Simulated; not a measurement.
# Valence photoemission of ScClO: which shell makes which peak

ScClO in the tetragonal space group P4/nmm; a = 3.571 Å and c = 7.956 Å. Calculated with the r²SCAN functional (a plane-wave cutoff of 500 eV and 8 × 8 × 4 k-points); the density of states was taken on 12 × 12 × 6 k-points. Each shell's density of states is weighted with its atomic cross section and broadened (Gaussian of 0.3 eV, Lorentzian of 0.2 eV growing by 0.08 eV per eV of depth).

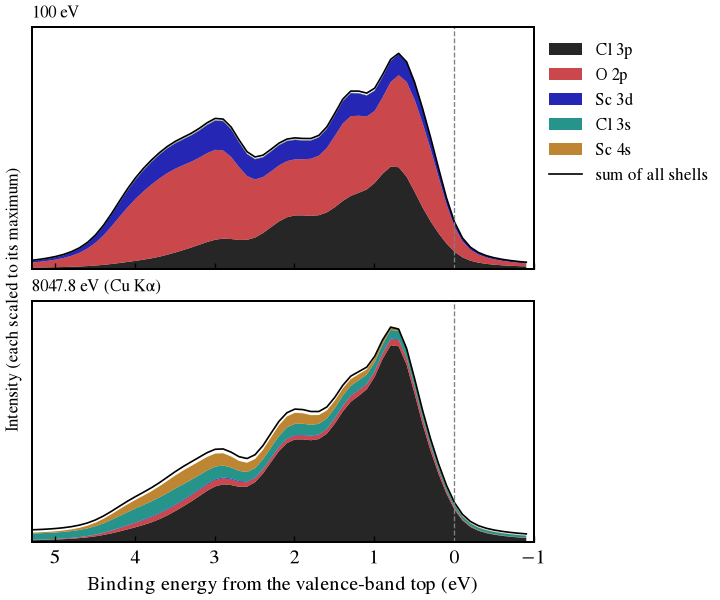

At 100 eV the plotted intensity is a mix of O 2p (52 %), Cl 3p (32 %) and Sc 3d (15 %). At 8047.8 eV the plotted intensity is mostly Cl 3p (73 %) with Cl 3s (11 %). The share of Cl 3p grows the most on going to the higher photon energy. Between 100 and 8047.8 eV the cross section per electron falls by a factor of 3.0 × 10⁶ for O 2p and of 110000 for Cl 3p. Other strong lines lie outside the plot: Cl 3s at 13.6 eV (with 8047.8 eV photons), O 2s at 17.1 eV (with 8047.8 eV photons) and Sc 3p at 27.5 eV (with 8047.8 eV photons).

Measured spectra hold satellites and a background too, and their peaks are shifted by self-energy effects. The structure is taken as given: this run doesn't tell whether it is the form that the compound takes at room conditions.

Measured cost: 12 s on 4 threads of AMD EPYC 7B13 (Zen 3), shared host (SCF, fields at the nuclei and DOS, r2SCAN, ScClO, 6 atoms, k-mesh 8×8×4, cutoff 500 eV, dense mesh 12×12×6).
